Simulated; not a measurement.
# BH₃O (triplet): PBE, r2SCAN, PBE0 over a scan of the distance B1–H4 along a hydrogen transfer, cc-pVDZ, part 2 of 3

Gaussian basis; cc-pVDZ, all electrons in the functionals. Earlier steps stand in the parts before.

## Step 15: r2SCAN, 1.453 Å

Contents of in.yaml:

```yaml
crystal:
  periodic: [false, false, false]
  atoms:
    - {symbol: B, position_ang: [-1.504444, 0.000000, 0.000000]}
    - {symbol: H, position_ang: [-2.101178, 1.033571, 0.000000]}
    - {symbol: H, position_ang: [-2.101178, -1.033571, 0.000000]}
    - {symbol: H, position_ang: [-0.051444, 0.000000, 0.000000]}
    - {symbol: O, position_ang: [1.284556, 0.000000, 0.000000]}
basis:
  gaussian: {orbitals: cc-pVDZ}
magnetization: {spin_polarized: true, initial_magnetization: 2}
hamiltonian: {xc: {name: r2SCAN}}
output: {forces: true}
```

On the command line:

```
$ dft run in.yaml --threads 1 --pin off --events-out ev --progress --plain --max-ram 2393MiB
```

Log:

```text
Functional definition: r2SCAN
  name "r2SCAN"
  cite "Furness, Kaplan, Ning, Perdew & Sun, J. Phys. Chem. Lett. 11, 8208 (2020) doi:10.1021/acs.jpclett.0c02405"
  cite "Furness, Kaplan, Ning, Perdew & Sun, J. Phys. Chem. Lett. 11, 9248 (2020) doi:10.1021/acs.jpclett.0c03077"
  parent r2scan
  parameter k0 = 0.174
  parameter k1 = 0.065
  parameter a1 = 4.9479
  exchange = r2scan_x(k0 = k0, k1 = k1, a1 = a1)
  correlation = r2scan_c
463 factors; their error is unknown
mean field evaluation 1: about -2763.9807 eV, gradient 1.3e1 eV
mean field evaluation 2: about -2763.5249 eV, gradient 1.7e1 eV
mean field evaluation 4: about -2764.7710 eV, gradient 1.1e0 eV
mean field evaluation 8: about -2764.7539 eV, gradient 1.1e-1 eV
mean field evaluation 16: about -2764.7540 eV, gradient 6.4e-5 eV
mean field evaluation 32: about -2764.7399 eV, gradient 1.9e0 eV
mean field -2764.75401389 eV, -101.6028359929 hartree, gradient 2.9e-8 eV, S^2 2.012007; 1 other end points of the search recorded, 0 dependent functions left out
the calculation of the forces begins
reference -2764.75402171 eV, -101.6028362804 hartree; 9, 7 occupied and 34, 36 virtual orbitals, 463 factors
Total energy: -2764.75402171 eV, -101.6028362804 hartree
Atom 0 at    -1.504444     0.000000     0.000000 Å, force     0.902727     0.000000     0.000000 eV/Å
Atom 1 at    -2.101178     1.033571     0.000000 Å, force     0.167791     0.390569     0.000000 eV/Å
Atom 2 at    -2.101178    -1.033571     0.000000 Å, force     0.167791    -0.390569    -0.000000 eV/Å
Atom 3 at    -0.051444     0.000000     0.000000 Å, force    -0.427401     0.000000     0.000000 eV/Å
Atom 4 at     1.284556     0.000000     0.000000 Å, force    -0.810907     0.000000    -0.000000 eV/Å
Dipole moment:    -0.413495    -0.000000    -0.000000 e Å
```

It took 7.5 s on 1 thread of Arm Neoverse V1, shared host.

From the report: ⟨S²⟩ of the determinant 2.012 (pure triplet: 2.00).

From 1.194 Å: +2.5 kcal/mol.

## Step 16: r2SCAN, 1.539 Å

Contents of in.yaml:

```yaml
crystal:
  periodic: [false, false, false]
  atoms:
    - {symbol: B, position_ang: [-1.507350, 0.000000, 0.000000]}
    - {symbol: H, position_ang: [-2.104083, 1.033571, 0.000000]}
    - {symbol: H, position_ang: [-2.104083, -1.033571, 0.000000]}
    - {symbol: H, position_ang: [0.031650, 0.000000, 0.000000]}
    - {symbol: O, position_ang: [1.281650, 0.000000, 0.000000]}
basis:
  gaussian: {orbitals: cc-pVDZ}
magnetization: {spin_polarized: true, initial_magnetization: 2}
hamiltonian: {xc: {name: r2SCAN}}
```

Launched as before.

Log, shortened:

```text
Functional definition: r2SCAN
  name "r2SCAN"
  cite "Furness, Kaplan, Ning, Perdew & Sun, J. Phys. Chem. Lett. 11, 8208 (2020) doi:10.1021/acs.jpclett.0c02405"
  cite "Furness, Kaplan, Ning, Perdew & Sun, J. Phys. Chem. Lett. 11, 9248 (2020) doi:10.1021/acs.jpclett.0c03077"
  parent r2scan
[...]
463 factors; their error is unknown
[...]
mean field -2764.74942911 eV, -101.6026675053 hartree, gradient 1.7e-6 eV, S^2 2.012250; 1 other end points of the search recorded, 0 dependent functions left out
reference -2764.74943696 eV, -101.6026677940 hartree; 9, 7 occupied and 34, 36 virtual orbitals, 463 factors
Total energy: -2764.74943696 eV, -101.6026677940 hartree
```

Run time: 5.5 s. Hardware: 1 thread of Arm Neoverse V1, shared host.

From the report: ⟨S²⟩ of the determinant 2.012 (pure triplet: 2.00).

From 1.194 Å: +2.6 kcal/mol.

## Step 17: r2SCAN, 1.626 Å

Contents of in.yaml:

```yaml
crystal:
  periodic: [false, false, false]
  atoms:
    - {symbol: B, position_ang: [-1.510289, 0.000000, 0.000000]}
    - {symbol: H, position_ang: [-2.107022, 1.033571, 0.000000]}
    - {symbol: H, position_ang: [-2.107022, -1.033571, 0.000000]}
    - {symbol: H, position_ang: [0.115711, 0.000000, 0.000000]}
    - {symbol: O, position_ang: [1.278711, 0.000000, 0.000000]}
basis:
  gaussian: {orbitals: cc-pVDZ}
magnetization: {spin_polarized: true, initial_magnetization: 2}
hamiltonian: {xc: {name: r2SCAN}}
```

Same command.

Log, shortened:

```text
Functional definition: r2SCAN
  name "r2SCAN"
  cite "Furness, Kaplan, Ning, Perdew & Sun, J. Phys. Chem. Lett. 11, 8208 (2020) doi:10.1021/acs.jpclett.0c02405"
  cite "Furness, Kaplan, Ning, Perdew & Sun, J. Phys. Chem. Lett. 11, 9248 (2020) doi:10.1021/acs.jpclett.0c03077"
  parent r2scan
[...]
463 factors; their error is unknown
[...]
mean field -2764.81244725 eV, -101.6049833794 hartree, gradient 6.7e-6 eV, S^2 2.010753; 3 other end points of the search recorded, 0 dependent functions left out
reference -2764.81245515 eV, -101.6049836697 hartree; 9, 7 occupied and 34, 36 virtual orbitals, 463 factors
Total energy: -2764.81245515 eV, -101.6049836697 hartree
```

Run time: 12 s. Hardware: 1 thread of Arm Neoverse V1, shared host.

From the report: ⟨S²⟩ of the determinant 2.011 (pure triplet: 2.00).

From 1.194 Å: +1.1 kcal/mol.

## Step 18: r2SCAN, 1.712 Å

Contents of in.yaml:

```yaml
crystal:
  periodic: [false, false, false]
  atoms:
    - {symbol: B, position_ang: [-1.513194, 0.000000, 0.000000]}
    - {symbol: H, position_ang: [-2.109928, 1.033571, 0.000000]}
    - {symbol: H, position_ang: [-2.109928, -1.033571, 0.000000]}
    - {symbol: H, position_ang: [0.198806, 0.000000, 0.000000]}
    - {symbol: O, position_ang: [1.275806, 0.000000, 0.000000]}
basis:
  gaussian: {orbitals: cc-pVDZ}
magnetization: {spin_polarized: true, initial_magnetization: 2}
hamiltonian: {xc: {name: r2SCAN}}
output: {forces: true}
```

Launched as before.

Log:

```text
Functional definition: r2SCAN
  name "r2SCAN"
  cite "Furness, Kaplan, Ning, Perdew & Sun, J. Phys. Chem. Lett. 11, 8208 (2020) doi:10.1021/acs.jpclett.0c02405"
  cite "Furness, Kaplan, Ning, Perdew & Sun, J. Phys. Chem. Lett. 11, 9248 (2020) doi:10.1021/acs.jpclett.0c03077"
  parent r2scan
  parameter k0 = 0.174
  parameter k1 = 0.065
  parameter a1 = 4.9479
  exchange = r2scan_x(k0 = k0, k1 = k1, a1 = a1)
  correlation = r2scan_c
463 factors; their error is unknown
mean field evaluation 1: about -2763.7602 eV, gradient 1.7e1 eV
mean field evaluation 2: about -2762.9647 eV, gradient 2.2e1 eV
mean field evaluation 4: about -2764.9091 eV, gradient 6.7e-1 eV
mean field evaluation 8: about -2764.8853 eV, gradient 1.1e-1 eV
mean field evaluation 16: about -2764.8849 eV, gradient 6.5e-1 eV
mean field evaluation 32: about -2764.8940 eV, gradient 2.0e-1 eV
mean field evaluation 64: about -2764.8307 eV, gradient 4.2e0 eV
mean field -2764.89853910 eV, -101.6081471964 hartree, gradient 9.4e-10 eV, S^2 2.008549; 2 other end points of the search recorded, 0 dependent functions left out
the calculation of the forces begins
reference -2764.89854705 eV, -101.6081474884 hartree; 9, 7 occupied and 34, 36 virtual orbitals, 463 factors
Total energy: -2764.89854705 eV, -101.6081474884 hartree
Atom 0 at    -1.513194     0.000000     0.000000 Å, force    -0.366672    -0.000000     0.000000 eV/Å
Atom 1 at    -2.109928     1.033571     0.000000 Å, force     0.206156     0.445100    -0.000000 eV/Å
Atom 2 at    -2.109928    -1.033571     0.000000 Å, force     0.206156    -0.445100    -0.000000 eV/Å
Atom 3 at     0.198806     0.000000     0.000000 Å, force     0.786554     0.000000     0.000000 eV/Å
Atom 4 at     1.275806     0.000000     0.000000 Å, force    -0.832195    -0.000000    -0.000000 eV/Å
Dipole moment:    -0.467351    -0.000000    -0.000000 e Å
```

It took 15 s on 1 thread of Arm Neoverse V1, shared host.

From the report: ⟨S²⟩ of the determinant 2.009 (pure triplet: 2.00).

From 1.194 Å: -0.9 kcal/mol.

## Step 19: r2SCAN, 1.799 Å

Contents of in.yaml:

```yaml
crystal:
  periodic: [false, false, false]
  atoms:
    - {symbol: B, position_ang: [-1.516134, 0.000000, 0.000000]}
    - {symbol: H, position_ang: [-2.112867, 1.033571, 0.000000]}
    - {symbol: H, position_ang: [-2.112867, -1.033571, 0.000000]}
    - {symbol: H, position_ang: [0.282866, 0.000000, 0.000000]}
    - {symbol: O, position_ang: [1.272866, 0.000000, 0.000000]}
basis:
  gaussian: {orbitals: cc-pVDZ}
magnetization: {spin_polarized: true, initial_magnetization: 2}
hamiltonian: {xc: {name: r2SCAN}}
```

Launched as before.

Log, shortened:

```text
Functional definition: r2SCAN
  name "r2SCAN"
  cite "Furness, Kaplan, Ning, Perdew & Sun, J. Phys. Chem. Lett. 11, 8208 (2020) doi:10.1021/acs.jpclett.0c02405"
  cite "Furness, Kaplan, Ning, Perdew & Sun, J. Phys. Chem. Lett. 11, 9248 (2020) doi:10.1021/acs.jpclett.0c03077"
  parent r2scan
[...]
463 factors; their error is unknown
[...]
mean field -2764.90069006 eV, -101.6082262426 hartree, gradient 2.1e-6 eV, S^2 2.006786; 2 other end points of the search recorded, 0 dependent functions left out
reference -2764.90069804 eV, -101.6082265361 hartree; 9, 7 occupied and 34, 36 virtual orbitals, 463 factors
Total energy: -2764.90069804 eV, -101.6082265361 hartree
```

Wall time 14 s (1 thread of Arm Neoverse V1, shared host).

From the report: ⟨S²⟩ of the determinant 2.007 (pure triplet: 2.00).

From 1.194 Å: -0.9 kcal/mol.

## Step 20: PBE0, 1.110 Å

Contents of in.yaml:

```yaml
crystal:
  periodic: [false, false, false]
  atoms:
    - {symbol: B, position_ang: [-1.492856, 0.000000, 0.000000]}
    - {symbol: H, position_ang: [-2.089589, 1.033571, 0.000000]}
    - {symbol: H, position_ang: [-2.089589, -1.033571, 0.000000]}
    - {symbol: H, position_ang: [-0.382856, 0.000000, 0.000000]}
    - {symbol: O, position_ang: [1.296144, 0.000000, 0.000000]}
basis:
  gaussian: {orbitals: cc-pVDZ}
magnetization: {spin_polarized: true, initial_magnetization: 2}
hamiltonian: {xc: {name: PBE0}}
output: {orbitals: {seedname: orbitals}}
```

Same command.

Log, shortened:

```text
Functional definition: PBE0
  name "PBE0"
  cite "Adamo & Barone, J. Chem. Phys. 110, 6158 (1999) doi:10.1063/1.478522"
  cite "Perdew, Burke & Ernzerhof, Phys. Rev. Lett. 77, 3865 (1996) doi:10.1103/PhysRevLett.77.3865"
  parent pbe
[...]
463 factors; their error is unknown
[...]
mean field -2763.05653591 eV, -101.5404548279 hartree, gradient 9.0e-6 eV, S^2 2.003850; 2 other end points of the search recorded, 0 dependent functions left out
reference -2763.05655553 eV, -101.5404555486 hartree; 9, 7 occupied and 34, 36 virtual orbitals, 463 factors
Total energy: -2763.05655553 eV, -101.5404555486 hartree
```

Wall time 2.1 s (1 thread of Arm Neoverse V1, shared host).

From the report: ⟨S²⟩ of the determinant 2.004 (pure triplet: 2.00).

## Step 21: PBE0, 1.194 Å

Contents of in.yaml:

```yaml
crystal:
  periodic: [false, false, false]
  atoms:
    - {symbol: B, position_ang: [-1.495676, 0.000000, 0.000000]}
    - {symbol: H, position_ang: [-2.092409, 1.033571, 0.000000]}
    - {symbol: H, position_ang: [-2.092409, -1.033571, 0.000000]}
    - {symbol: H, position_ang: [-0.302211, 0.000000, 0.000000]}
    - {symbol: O, position_ang: [1.293324, 0.000000, 0.000000]}
basis:
  gaussian: {orbitals: cc-pVDZ}
magnetization: {spin_polarized: true, initial_magnetization: 2}
hamiltonian: {xc: {name: PBE0}}
output: {forces: true, orbitals: {seedname: orbitals}}
```

Same command.

Log:

```text
Functional definition: PBE0
  name "PBE0"
  cite "Adamo & Barone, J. Chem. Phys. 110, 6158 (1999) doi:10.1063/1.478522"
  cite "Perdew, Burke & Ernzerhof, Phys. Rev. Lett. 77, 3865 (1996) doi:10.1103/PhysRevLett.77.3865"
  parent pbe
  parameter a = 0.25
  parameter kappa = 0.804
  parameter beta = 0.06672455060314922
  exchange = (1 - a)*pbe_x(kappa = kappa, mu = beta*pi^2/3) + a*exact_x
  correlation = pbe_c(beta = beta)
386 factors; integrals over basis functions are off by at most 1.3e-3 eV
mean field evaluation 1: about -2762.6921 eV, gradient 8.6e0 eV
mean field evaluation 2: about -2763.0814 eV, gradient 4.7e0 eV
mean field evaluation 4: about -2763.1897 eV, gradient 5.5e-1 eV
mean field evaluation 8: about -2763.1892 eV, gradient 3.1e-3 eV
mean field evaluation 16: about -2763.1892 eV, gradient 5.0e-6 eV
mean field evaluation 32: about -2763.1887 eV, gradient 1.6e-2 eV
mean field -2763.18917068 eV, -101.5453290654 hartree, gradient 1.5e-9 eV, S^2 2.004982; 2 other end points of the search recorded, 0 dependent functions left out
the calculation of the forces begins
reference -2763.18919027 eV, -101.5453297855 hartree; 9, 7 occupied and 34, 36 virtual orbitals, 386 factors
Total energy: -2763.18919027 eV, -101.5453297855 hartree
Atom 0 at    -1.495676     0.000000     0.000000 Å, force    -0.824376     0.000000    -0.000000 eV/Å
Atom 1 at    -2.092409     1.033571     0.000000 Å, force    -0.055058     0.304323     0.000000 eV/Å
Atom 2 at    -2.092409    -1.033571     0.000000 Å, force    -0.055058    -0.304323     0.000000 eV/Å
Atom 3 at    -0.302211     0.000000     0.000000 Å, force     0.505597    -0.000000     0.000000 eV/Å
Atom 4 at     1.293324     0.000000     0.000000 Å, force     0.428894    -0.000000    -0.000000 eV/Å
Dipole moment:    -0.170580     0.000000    -0.000000 e Å
```

It took 4.1 s on 1 thread of Arm Neoverse V1, shared host.

From the report: ⟨S²⟩ of the determinant 2.005 (pure triplet: 2.00).

## Step 22: PBE0, 1.280 Å

Contents of in.yaml:

```yaml
crystal:
  periodic: [false, false, false]
  atoms:
    - {symbol: B, position_ang: [-1.498599, 0.000000, 0.000000]}
    - {symbol: H, position_ang: [-2.095333, 1.033571, 0.000000]}
    - {symbol: H, position_ang: [-2.095333, -1.033571, 0.000000]}
    - {symbol: H, position_ang: [-0.218599, 0.000000, 0.000000]}
    - {symbol: O, position_ang: [1.290401, 0.000000, 0.000000]}
basis:
  gaussian: {orbitals: cc-pVDZ}
magnetization: {spin_polarized: true, initial_magnetization: 2}
hamiltonian: {xc: {name: PBE0}}
output: {orbitals: {seedname: orbitals}}
```

Launched as before.

Log, shortened:

```text
Functional definition: PBE0
  name "PBE0"
  cite "Adamo & Barone, J. Chem. Phys. 110, 6158 (1999) doi:10.1063/1.478522"
  cite "Perdew, Burke & Ernzerhof, Phys. Rev. Lett. 77, 3865 (1996) doi:10.1103/PhysRevLett.77.3865"
  parent pbe
[...]
463 factors; their error is unknown
[...]
mean field -2763.16845004 eV, -101.5445675960 hartree, gradient 8.4e-6 eV, S^2 2.006895; 2 other end points of the search recorded, 0 dependent functions left out
reference -2763.16846951 eV, -101.5445683116 hartree; 9, 7 occupied and 34, 36 virtual orbitals, 463 factors
Total energy: -2763.16846951 eV, -101.5445683116 hartree
```

Run time: 2.1 s. Hardware: 1 thread of Arm Neoverse V1, shared host.

From the report: ⟨S²⟩ of the determinant 2.007 (pure triplet: 2.00).

From 1.194 Å: +0.5 kcal/mol.

## Step 23: PBE0, 1.366 Å

Contents of in.yaml:

```yaml
crystal:
  periodic: [false, false, false]
  atoms:
    - {symbol: B, position_ang: [-1.501505, 0.000000, 0.000000]}
    - {symbol: H, position_ang: [-2.098238, 1.033571, 0.000000]}
    - {symbol: H, position_ang: [-2.098238, -1.033571, 0.000000]}
    - {symbol: H, position_ang: [-0.135505, 0.000000, 0.000000]}
    - {symbol: O, position_ang: [1.287495, 0.000000, 0.000000]}
basis:
  gaussian: {orbitals: cc-pVDZ}
magnetization: {spin_polarized: true, initial_magnetization: 2}
hamiltonian: {xc: {name: PBE0}}
output: {forces: true, orbitals: {seedname: orbitals}}
```

Launched as before.

Log:

```text
Functional definition: PBE0
  name "PBE0"
  cite "Adamo & Barone, J. Chem. Phys. 110, 6158 (1999) doi:10.1063/1.478522"
  cite "Perdew, Burke & Ernzerhof, Phys. Rev. Lett. 77, 3865 (1996) doi:10.1103/PhysRevLett.77.3865"
  parent pbe
  parameter a = 0.25
  parameter kappa = 0.804
  parameter beta = 0.06672455060314922
  exchange = (1 - a)*pbe_x(kappa = kappa, mu = beta*pi^2/3) + a*exact_x
  correlation = pbe_c(beta = beta)
386 factors; integrals over basis functions are off by at most 1.4e-3 eV
mean field evaluation 1: about -2762.4671 eV, gradient 1.0e1 eV
mean field evaluation 2: about -2762.6217 eV, gradient 1.1e1 eV
mean field evaluation 4: about -2763.0727 eV, gradient 8.9e-1 eV
mean field evaluation 8: about -2763.0777 eV, gradient 6.4e-3 eV
mean field evaluation 16: about -2763.0777 eV, gradient 1.4e-5 eV
mean field -2763.07765765 eV, -101.5412310375 hartree, gradient 9.1e-6 eV, S^2 2.009551; 2 other end points of the search recorded, 0 dependent functions left out
the calculation of the forces begins
reference -2763.07767697 eV, -101.5412317475 hartree; 9, 7 occupied and 34, 36 virtual orbitals, 386 factors
Total energy: -2763.07767697 eV, -101.5412317475 hartree
Atom 0 at    -1.501505     0.000000     0.000000 Å, force     1.078339     0.000000     0.000000 eV/Å
Atom 1 at    -2.098238     1.033571     0.000000 Å, force     0.076645     0.365264    -0.000000 eV/Å
Atom 2 at    -2.098238    -1.033571     0.000000 Å, force     0.076645    -0.365264    -0.000000 eV/Å
Atom 3 at    -0.135505     0.000000     0.000000 Å, force    -1.162649     0.000000     0.000000 eV/Å
Atom 4 at     1.287495     0.000000     0.000000 Å, force    -0.068979    -0.000000    -0.000000 eV/Å
Dipole moment:    -0.316385     0.000000    -0.000000 e Å
```

Wall time 2.1 s (1 thread of Arm Neoverse V1, shared host).

From the report: ⟨S²⟩ of the determinant 2.010 (pure triplet: 2.00).

From 1.194 Å: +2.6 kcal/mol.

The fields below are evaluated on a grid from the run's orbitals.

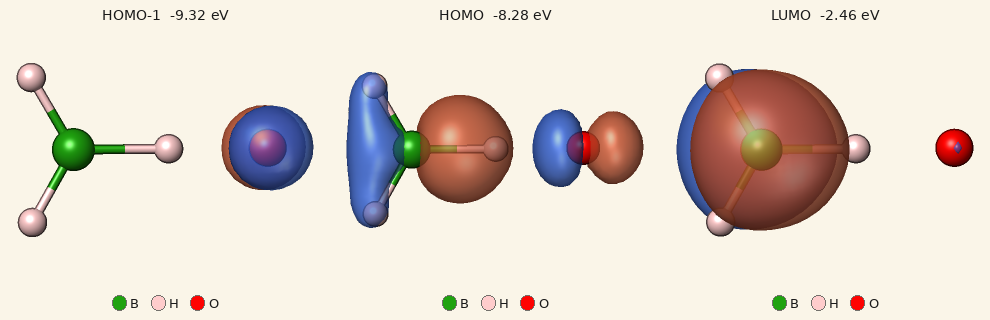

PBE0/cc-pVDZ orbitals (alpha spin) near the gap, drawn at the value that encloses 70 % of each; the two colours are the two signs.

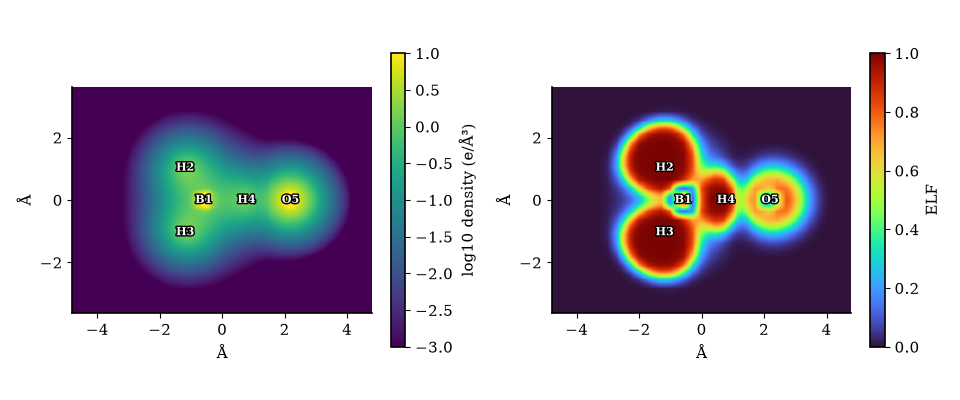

Density (left) and ELF (right) in a plane through or near 5 of the atoms.

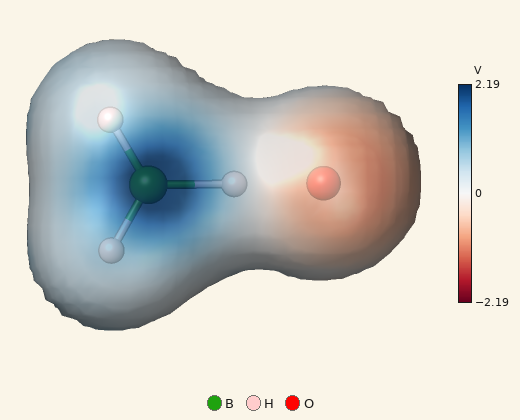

Electrostatic potential on the surface of density 0.002 e/bohr³; red is low, blue high. It runs from -1.02 V near O5 to 2.19 V near B1.

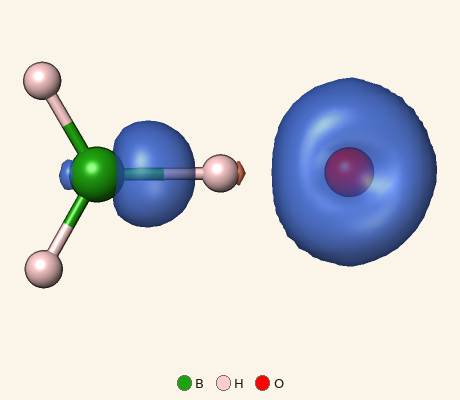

Spin density at ±0.1 e/Å³ (alpha excess blue, beta excess red).

(Continued in part 3 of 3.)
